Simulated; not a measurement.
Single-point calculation of C$_{2}$H$_{4}$CuNS

- system: C$_{2}$H$_{4}$CuNS
- method: RKS B97M-V/def2-TZVP

The geometry comes from this level: PBE0-D4/def2-SVP.

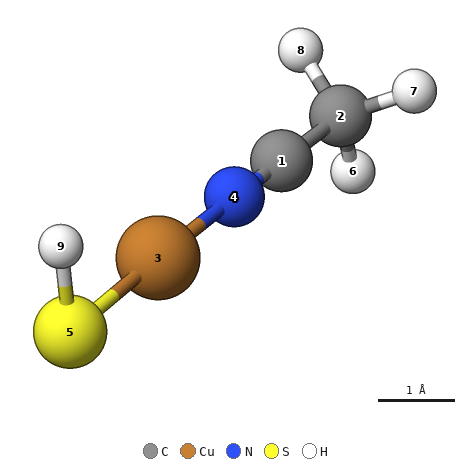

Fig. 1: The structure as given in the input (ball-and-stick view, seen at an oblique angle; atoms are numbered from 1 in the order of the input). Sticks mark near contacts. Bond lengths as drawn: Cu–N 1.86 Å, Cu–S 2.14 Å, C–C 1.45 Å, C–H 1.10 Å, C–N 1.16 Å and H–S 1.35 Å.

**The input**
```yaml
crystal:
  periodic: [false, false, false]
  atoms:
    - {symbol: C, position_ang: [0.111625, 0.049925, 0.854627]}
    - {symbol: C, position_ang: [0.134957, 0.068400, 2.301147]}
    - {symbol: Cu, position_ang: [0.108665, 0.042357, -2.160746]}
    - {symbol: N, position_ang: [0.095299, 0.036849, -0.301002]}
    - {symbol: S, position_ang: [0.171965, 0.075556, -4.302831]}
    - {symbol: H, position_ang: [1.037995, 0.588602, 2.652492]}
    - {symbol: H, position_ang: [0.140305, -0.959438, 2.692396]}
    - {symbol: H, position_ang: [-0.751300, 0.593838, 2.685847]}
    - {symbol: H, position_ang: [-1.049502, -0.496079, -4.421930]}
basis:
  gaussian: {orbitals: def2-TZVP, initial_orbitals: start.molden}
hamiltonian: {xc: {name: B97M-V}}
scf: {omitted_lower_state_checks: [starts]}
output: {orbitals: {seedname: orbitals}}
```

Run on 2 threads of AMD EPYC, 15 GiB of memory available, shared host.

Command:
```bash
dft run in.yaml --threads 2 --pin off --events-out ev --progress --plain --max-ram 4352MiB
```

**What the program printed**
```
Functional definition: B97M-V
  name "B97M-V"
  cite "Mardirossian & Head-Gordon, J. Chem. Phys. 142, 074111 (2015) doi:10.1063/1.4907719"
  cite "Becke, J. Chem. Phys. 107, 8554 (1997) doi:10.1063/1.475007"
  cite "Vydrov & Van Voorhis, J. Chem. Phys. 133, 244103 (2010) doi:10.1063/1.3521275"
  # Of w^i u^j: cxij and so on, Table III.
  parameter cx00 = 1.000
  parameter cx01 = 1.308
  parameter cx02 = 1.901
  parameter cx10 = 0.416
  parameter cx11 = 3.070
  parameter css00 = 1.000
  parameter css02 = -1.855
  parameter css10 = -5.668
  parameter css32 = -20.497
  parameter css42 = -20.364
  parameter cos00 = 1.000
  parameter cos01 = 1.573
  parameter cos03 = -6.298
  parameter cos10 = 2.535
  parameter cos32 = -6.427
  parameter b = 6.0
  parameter c = 0.01
  gx(w, u) = cx00 + cx01*u + cx02*u^2 + (cx10 + cx11*u)*w
  gss(w, u) = css00 + css02*u^2 + css10*w + (css32*w^3 + css42*w^4)*u^2
  gos(w, u) = cos00 + cos01*u + cos03*u^3 + cos10*w + cos32*w^3*u^2
  exchange = spin_sum(e_x_unif_s*gx(b97_w, b97_u_x))
  correlation = spin_sum(e_c_pw_mod_same_spin*gss(b97_w, b97_u_same))
      + integral(e_c_pw_mod_opposite_spin*gos(b97_w_opposite, b97_u_opposite)) + vv10(b, c)
these checks for a lower state are left out or cut short: starts
1405 factors; their error is unknown
mean field evaluation 1: about -59096.3768 eV, gradient 1.8e1 eV
mean field evaluation 2: about -59096.5696 eV, gradient 3.4e-1 eV
mean field evaluation 4: about -59096.5236 eV, gradient 4.2e-1 eV
mean field evaluation 8: about -59096.5238 eV, gradient 2.1e-5 eV
mean field -59096.52384826 eV, -2171.7571943609 hartree, gradient 2.1e-5 eV, S^2 0.000000; 0 other end points of the search recorded, 0 dependent functions left out
reference -59096.52392277 eV, -2171.7571970993 hartree; 34, 34 occupied and 165, 165 virtual orbitals, 1405 factors
Total energy: -59096.52392277 eV, -2171.7571970993 hartree
Checks for a lower state left out: starts
```

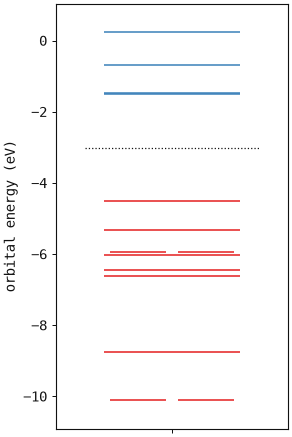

Fig. 2: Orbital energies near the frontier; the dotted line parts filled from empty levels, and levels within 0.02 eV of each other stand side by side. Highest filled −4.51 eV, lowest empty −1.52 eV, 2.99 eV apart.

**Key numbers**

```tsv
quantity	value
outcome	converged
total energy	−59096.5239 eV
SCF solution under orbital rotations	stable
HOMO	−4.51 eV
LUMO	−1.52 eV
wall time	4.3 s (CPU time 8.4 s)
peak memory	0.37 GiB
```
